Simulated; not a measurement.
# Optical response of a layer of Ba2P (model structure), part 2 of 2

Aim: how much light one layer of Ba2P (model structure) absorbs, and at which energies. The cell was made here by substitution or stacking, whether or not such a phase is known.

DFT, PBE, plane-wave PAW, default files, scalar-relativistic, independent-particle optical response without local fields.

So far: Starting point; Relaxation.

### Step 3. Ground state and bands

First the ground state: is it a metal or has it a gap?

This step: DFT, PBE, plane-wave PAW, default files, scalar-relativistic, ground state.

The cell differs from the one that the last finished run ended in (c 30.186 → 18.400 Å).

input.yaml

```yaml
crystal:
  lattice:
    - [4.6181140627, 0.0, 0.0]
    - [2.3090570313, 3.9994040958, 0.0]
    - [0.0, 0.0, 18.4]
  atoms:
    - { symbol: Ba, position: [0.3333333333, 0.3333333333, 0.5924725693] }
    - { symbol: Ba, position: [0.6666666667, 0.6666666667, 0.4075274307] }
    - { symbol: P, position: [0.0, 0.0, 0.5] }
kpoints:
  mp_grid: { grid: [7, 7, 1] }
  band_path:
    path:
      - [0.0, 0.0, 0.0]
      - [0.0, -0.5, 0.0]
      - [0.33333333, -0.33333333, 0.0]
      - [0.0, 0.0, 0.0]
    npoints: 20
scf:
  occupations: { method: fermi_dirac, width: 0.05 }
  n_extra_bands: 7
hamiltonian:
  xc: pbe
  pseudopotentials: { kind: paw }
output:
  forces: true
  stress: true
  populations: true
  write_bands: true
```

Started as:

```
dft run input.yaml --threads 4 --pin off --max-ram 8192MiB --backend cpu --events-out ev --progress --plain --runs-dir out
```

Numbers of over 12 decimals in the logs are rounded to 6 here.

Output:

```text
[...]
Crystal: 3 atoms, lattice volume = 339.843 Å³
Basis set: ecut = 420 eV, 6667 PW (Γ), exchange–correlation on 64×64×250 points (8 copies of the dense FFT grid, shifted against one another)
Bands: 20, of which v1, the nominal top of the filled ones, is band 13 counted from 1 (12 counted from 0)
Symmetry: 12 space group operations
[...]
k-points: 8 of 49
[...]
SCF iter   1: F=—  HF=-12656.891448 eV  |F-HF|=—  |Δ(HF+E_count)|=         —  Δρ=8.06e-4  dr2=9.02e-3  ethr=1.77e-3  ⟨swp⟩=16.4  Hψ=1650  notcnv=0
[...]
SCF iter   8: F=-12656.889852 eV  HF=-12656.889852 eV  |F-HF|=3.15e-8  |Δ(HF+E_count)|=   9.45e-8  Δρ=3.08e-6  dr2=6.68e-8  ethr=4.00e-10  ⟨swp⟩=9.1  Hψ=911  notcnv=0
SCF 1 converged in 8 iterations: F = -12656.889852 eV  dr2 = 6.68e-8
[...]
NSCF: frozen V_eff on 61 k-points
SCF converged after 8 iterations
Free energy (F): -12656.889852 eV
[...]
Internal energy: -12656.848343 eV  (E = F + TS)
E sigma→0 (E₀):  -12656.869097 eV
Entropy (-TS):   -0.041509 eV (-13.836 meV/atom)
Fermi energy:    1.178626 eV
[...]
--- Forces (eV/Å), atoms counted from 1 ---
  atom   1  Ba    -0.00000000    -0.00000000    -0.01125201
  atom   2  Ba     0.00000000     0.00000000     0.01125201
  atom   3  P      0.00000000    -0.00000000     0.00000000
  max |Σ_I F_I| component: 5.78e-19 eV/Å
--- Stress (GPa, compression-positive) ---
        0.004653       0.000000      -0.000000
        0.000000       0.004653       0.000000
       -0.000000       0.000000      -0.017672
  P = ⅓ Tr σ = -0.0028 GPa (-0.028 kbar)
--- Band table (eV; the first three rows and the last of 8) ---
  k-point 0: bands = [... 9 lower, -1.7585, -0.6330, -0.6330, 0.4206, 1.1065, 2.2792, 2.6955, 2.6955, ... 3 higher]
  k-point 1: bands = [... 9 lower, -1.5390, -0.9128, -0.5970, 0.8021, 1.1435, 2.0966, 2.4594, 2.9184, ... 3 higher]
  k-point 2: bands = [... 9 lower, -1.3387, -0.9062, -0.5425, 1.1295, 1.4190, 1.6001, 2.7215, 3.0140, ... 3 higher]
  k-point 7: bands = [... 9 lower, -1.0480, -0.8546, -0.5991, 1.7807, 1.8111, 1.9508, 2.4532, 3.2455, ... 3 higher]
--- Löwdin populations: 3 sites ---
  site symbol       q [e]
     0     Ba      8.6210
     1     Ba      8.6210
     2      P      6.7779
  spilling = 0.039205 (of n_electrons = 25.000000)
```

Elapsed: 2.1 s, on 4 threads of Intel Xeon Platinum 8559C (Emerald Rapids), shared host; peak memory 0.69 GiB.

Reading the cycles: dr2 is the Hartree energy of the density residual (eV), the measure of convergence; HF is the Harris–Foulkes estimate of the energy, which meets the free energy F at convergence.

Numbers from this step:

| Quantity | Value |
| --- | --- |
| free energy | -12656.8899 eV |
| Fermi energy | 1.179 eV |
| electrons | 25 |
| symmetry operations | 12 |
| gap on the path | 0 eV |

There are states at the Fermi level within the smearing, so the occupations stay smeared and the carriers get a Drude term. The cell is left with forces up to 0.01 eV/Å after its relaxation.

Electronic bands along the path, in eV, zero at the Fermi level; # counts the bands kept:

| point | #2 | #3 | #4 | #5 | #6 | #7 | #8 | #9 |
| --- | --- | --- | --- | --- | --- | --- | --- | --- |
| Γ | -2.94 | -1.81 | -1.81 | -0.76 | -0.07 | 1.10 | 1.52 | 1.52 |
| M | -2.60 | -1.79 | -1.70 | -0.07 | 0.74 | 0.81 | 1.58 | 1.85 |
| K | -2.12 | -2.12 | -1.77 | 0.71 | 0.72 | 0.72 | 1.40 | 2.16 |
| Γ | -2.94 | -1.81 | -1.81 | -0.76 | -0.07 | 1.10 | 1.52 | 1.52 |

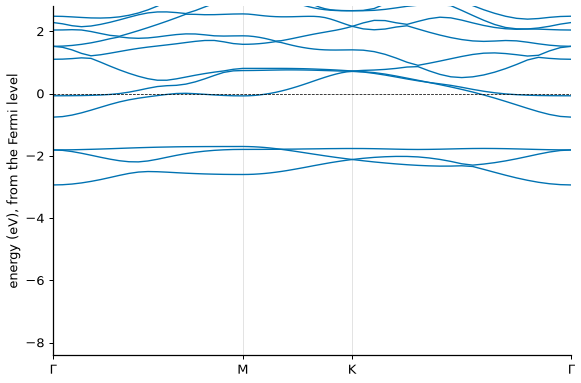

Electronic bands along the path.

### Step 4. Spectrum

The spectrum is a sum over vertical transitions between filled and empty bands at the fixed density, so many empty bands are needed.

This step: DFT, PBE, plane-wave PAW, default files, scalar-relativistic, independent-particle optical response without local fields.

input.yaml, the sections that differ from step 3:

```yaml
kpoints:
  mp_grid: { grid: [9, 9, 1] }
scf:
  occupations: { method: fermi_dirac, width: 0.05 }
output:
  optics:
    e_range: [0, 15]
    de: 0.05
    sigma: 0.1
    drude_damping: 0.05
    nscf_kmesh: { grid: [15, 15, 1] }
    bands: { spectra_wanted_up_to: 15 }
# crystal, hamiltonian: as in step 3
```

Output:

```text
[...]
Crystal: 3 atoms, lattice volume = 339.843 Å³
Basis set: ecut = 420 eV, 6667 PW (Γ)
Bands: 17, of which v1, the nominal top of the filled ones, is band 13 counted from 1 (12 counted from 0)
Symmetry: 12 space group operations
[...]
k-points: 12 of 81
[...]
SCF iter   1: F=—  HF=-12656.893031 eV  |F-HF|=—  |Δ(HF+E_count)|=         —  Δρ=8.49e-4  dr2=1.03e-2  ethr=1.77e-3  ⟨swp⟩=14.1  Hψ=2010  notcnv=0
[...]
SCF iter  12: F=-12656.890253 eV  HF=-12656.890253 eV  |F-HF|=0.00e0  |Δ(HF+E_count)|=  7.28e-12  Δρ=2.57e-8  dr2=4.10e-12  ethr=1.00e-12  ⟨swp⟩=4.5  Hψ=723  notcnv=0
SCF 1 converged in 12 iterations: F = -12656.890253 eV  dr2 = 4.10e-12
[...]
output.optics: what the bands over the 95 summed would add to eps1, eps2 and the energy-loss function is held between a lower and an upper bound (5 Lanczos steps). eps1, eps2 and their loss function (loss_summed_bands) are given on every row as the summed bands alone make them. Along an axis, on a row where the two bounds hold the loss function to about 1 % of the greater of itself and 0.5 % of |1/eps|, its cell (loss_completed) is given, with the completed eps1 and eps2 that it is formed of (a cell that is left empty reads nan in the table and null in the record). The two bounds hold it so along every axis on all 300 rows up to 15.000 eV. [rest of the remark cut]
SCF converged after 12 iterations
Free energy (F): -12656.890253 eV
[...]
Internal energy: -12656.848584 eV  (E = F + TS)
E sigma→0 (E₀):  -12656.869418 eV
Entropy (-TS):   -0.041670 eV (-13.890 meV/atom)
Fermi energy:    1.180401 eV
[...]
--- Band table (eV; the first three rows and the last of 12) ---
  k-point 0: bands = [... 9 lower, -1.7578, -0.6307, -0.6307, 0.4192, 1.1043, 2.2771, 2.6957, 2.6957]
  k-point 1: bands = [... 9 lower, -1.6190, -0.8308, -0.6075, 0.6841, 1.1227, 2.2591, 2.4000, 2.8336]
  k-point 2: bands = [... 9 lower, -1.3467, -1.0167, -0.5612, 1.0228, 1.2742, 1.7432, 2.6246, 2.9525]
  k-point 11: bands = [... 9 lower, -0.9384, -0.9384, -0.5860, 1.8887, 1.9022, 1.9022, 2.5808, 3.3383]
```

Wall time 1.7 min (4 threads); peak memory 2.2 GiB.

Read-outs, printed or worked out from the files:

```
strongest absorbance peak                           : 14.63 eV
peak absorbance                                     : 11.90 %
bands summed                                        : 95
spectra valid up to                                 : 16.85 eV
program's estimate of the k-sum error in Im epsilon : 0.1 %
electrons in the f-sum                              : 23.82
```

The absorbance of the free sheet, E ∥ x or y has structure finer than the step of the table below, so its rows give means over 1 eV, whole bins alone (the curve runs from 0.3 to 15 eV). Peaks (eV: height): 3.0: 9.30, 3.9: 8.95, 5.2: 7.43, 5.5: 9.07, 6.2: 11.2, 14.7: 11.9.

Absorbance of the free sheet, E ∥ x or y against photon energy; means over each step:

| photon energy (eV) | absorbance of the free sheet, E ∥ x or y (%) |
| --- | --- |
| 1 | 0.784 |
| 2 | 4.68 |
| 3 | 8.16 |
| 4 | 6.79 |
| 5 | 6.47 |
| 6 | 8.26 |
| 7 | 4.44 |
| 8 | 3.09 |
| 9 | 2.32 |
| 10 | 1.63 |
| 11 | 1.59 |
| 12 | 2.25 |
| 13 | 1.83 |
| 14 | 5.87 |

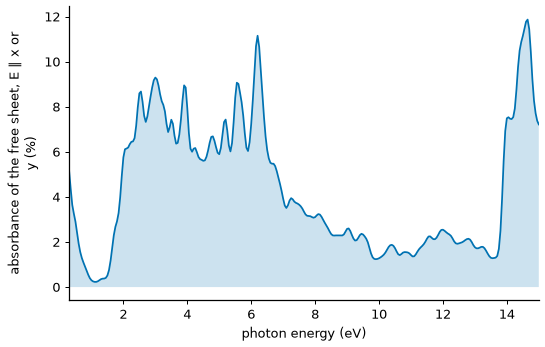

Absorbance of the free sheet, E ∥ x or y, plotted against photon energy.

The Im polarisability per area, E ∥ x or y has structure finer than the step of the table below, so its rows give means over 0.5 eV, whole bins alone (the curve runs from 0.3 to 15 eV). Peaks (eV: height): 2.50: 5.92, 2.95: 5.39, 3.90: 3.97, 5.55: 2.83, 6.20: 3.19, 14.65: 1.45.

The Im polarisability per area, E ∥ x or y by photon energy; means over each step:

| photon energy (eV) | Im polarisability per area, E ∥ x or y (Å) |
| --- | --- |
| 1.0 | 0.797 |
| 1.5 | 0.951 |
| 2.0 | 4.12 |
| 2.5 | 5.15 |
| 3.0 | 4.98 |
| 3.5 | 3.43 |
| 4.0 | 3.12 |
| 4.5 | 2.19 |
| 5.0 | 2.21 |
| 5.5 | 2.37 |
| 6.0 | 2.33 |
| 6.5 | 1.81 |
| 7.0 | 0.990 |
| 7.5 | 0.783 |
| 8.0 | 0.638 |
| 8.5 | 0.472 |
| 9.0 | 0.424 |
| 9.5 | 0.358 |
| 10.0 | 0.216 |
| 10.5 | 0.253 |
| 11.0 | 0.216 |
| 11.5 | 0.283 |
| 12.0 | 0.320 |
| 12.5 | 0.260 |
| 13.0 | 0.232 |
| 13.5 | 0.171 |
| 14.0 | 0.737 |
| 14.5 | 1.30 |

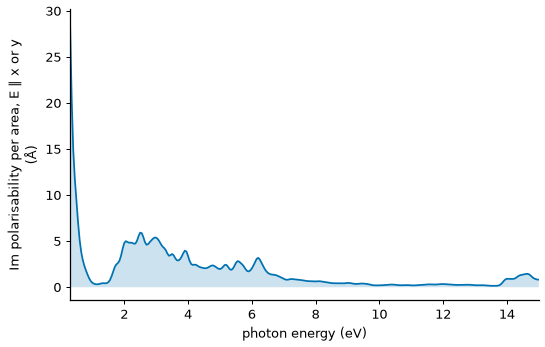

Im polarisability per area, E ∥ x or y, plotted against photon energy.

The Re polarisability per area, E ∥ x or y by photon energy:

| photon energy (eV) | Re polarisability per area, E ∥ x or y (Å) |
| --- | --- |
| 1 | -1.34 |
| 2 | 4.59 |
| 3 | 0.476 |
| 4 | -1.27 |
| 5 | -0.167 |
| 6 | -0.0456 |
| 7 | -1.29 |
| 8 | -0.718 |
| 9 | -0.459 |
| 10 | -0.251 |
| 11 | -0.0559 |
| 12 | 0.0791 |
| 13 | 0.228 |
| 14 | 0.854 |
| 15 | -0.0586 |

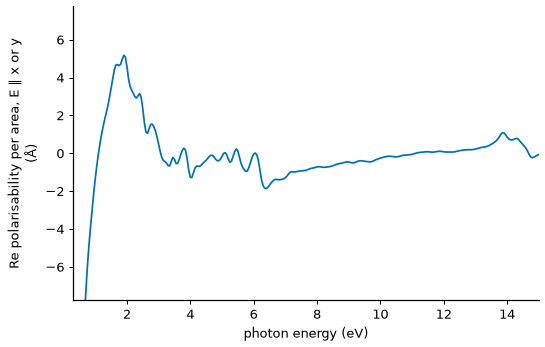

Re polarisability per area, E ∥ x or y, plotted against photon energy.

### Step 5. What came out

```yaml
gap_on_the_path: 0 eV
strongest_absorbance_peak: 14.6 eV
peak_absorbance: 11.9 %
```

What this shows: At this level (PBE, independent particles) the Ba2P sheet is metallic or nearly so and absorbs 6.4 % of green light at normal incidence. In the base run the highest peak of the absorbance, the carriers’ rise at the lowest energies apart, is 11.9 % of normally incident light, at 14.63 eV (E ∥ x, up to 15 eV). In the base run ε includes the program's bounded estimate of what the bands above those summed add. The carriers' damping of 0.05 eV is typed, not computed; it shapes the response at the lowest energies. Spin-orbit coupling is left out although heavy atoms are present. In the base run the cell is 18.4 Å high, and the in-plane polarisability is (ε − 1) times that height over 4π; a run in another cell uses its own height. The Fermi-Dirac width of 0.05 eV acts as an electron temperature of 580 K in the carriers' term. Besides steps told in other documents, this task had 1 step that ran out of time; those not told in a step above aren't shown.

[Logs are printed without paths, hosts, clocks, repeated set-up lines and the standing remarks that a program may print on its own settings, such as how far it seeks lower states.]

[Hosts, paths, dates, database ids (printed as entryN), source tags and the programs' standing remarks are cut or masked in the printed files.]
